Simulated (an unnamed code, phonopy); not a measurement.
## RbCl: highest at Gamma without the LO-TO term against volume, fitted and tested on a withheld row

The database entry behind the starting cell differs from later determinations by our own check (about 0.5 % short), so it need not match the best structure at ambient conditions.

System: RbCl, 1 Rb and 1 Cl in the cell, space group Fm-3m. From the study “Grüneisen parameters and expansion of RbCl (Fm-3m)”.

Method: DFT LDA, scalar-relativistic, plane waves, PAW (unnamed code). Settings shared by all rows: cutoff 420 eV.

Results; the value marked ? is withheld:

```csv
volume (Å³/atom),highest at Gamma without the LO-TO term (cm⁻¹)
31.445,141.33
31.931,136.50
32.417,131.79
32.904,127.17
33.39,?
34.038,116.80
```

**Question.** Choose a law, fit it, and give the withheld highest at Gamma without the LO-TO term (volume = 33.39 Å³/atom).

**Law.** A mode with a constant Grüneisen parameter γ obeys ln ω = const − γ ln V, a straight line in u = ln(V/32.904). In symbols, ln ω = c0 + c1 u, with highest at Gamma without the LO-TO term in cm⁻¹.

**Fit.** Least squares on 5 rows: the means are -0.0112798 for u and 4.87092 for ln ω; the sums about the means are Sxx = 0.00369223 and Sxy = -0.0088933. So c1 = Sxy/Sxx = -2.4087 and c0 = 4.87092 − c1 × (-0.0112798) = 4.8438.

```csv
volume (Å³/atom),u,ln ω,computed,fit,computed − fit
31.445,-0.045354,4.9511,141.33,141.605,-0.275
31.931,-0.030017,4.9163,136.50,136.470,0.030
32.417,-0.014911,4.8812,131.79,131.593,0.197
32.904,0,4.8455,127.17,126.951,0.219
34.038,0.033883,4.7605,116.80,117.001,-0.201
```

The slope gives γ = −c1 = 2.41: the frequency falls as the cell expands.

**Prediction.** At volume = 33.39 Å³/atom, u = 0.014662, the fit gives ln ω = 4.8085, so the law predicts 122.546 cm⁻¹. The computed value is 122.66 cm⁻¹, 0.114 above the prediction (0.1 % of it). The row lies between fitted rows, so this is an interpolation.

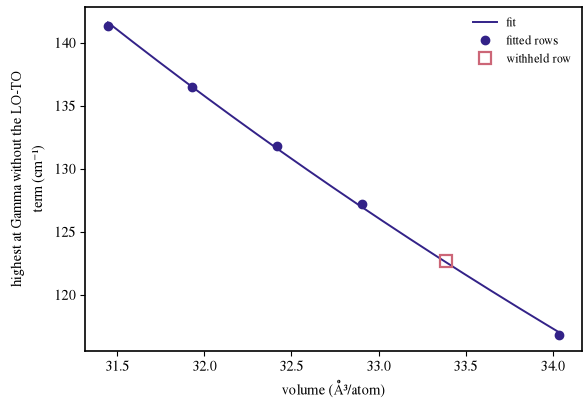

The rows, the fitted law and the withheld row.

Measured cost of this study's runs, whether or not they are used above (unnamed code, LDA, RbCl, 2 atoms, cutoff 420 eV), all on 4 threads of Arm Neoverse V2, shared host:

| run | k-mesh | q-mesh | runs | wall time |
| --- | --- | --- | --- | --- |
| SCF | 6×6×6 | – | 1 | 0.33 s |
| cell relaxation | 6×6×6 | – | 1 | 1.4 s |
| cell relaxation | 8×8×8 | – | 1 | 0.85 s |
| DFPT phonons | 8×8×8 | 4×4×4 | 6 | 56 to 65 s each |
| SCF | 8×8×8 | – | 5 | 0.42 to 0.45 s each |

[Logs are printed without paths, hosts, clocks, repeated set-up lines and the standing remarks that a program may print on its own settings, such as how far it seeks lower states.]

[Hosts, paths, dates, database ids (printed as entryN), source tags and the programs' standing remarks are cut or masked in the printed files.]

[A step with changed settings may run another functional than the one named; its input shows which.]
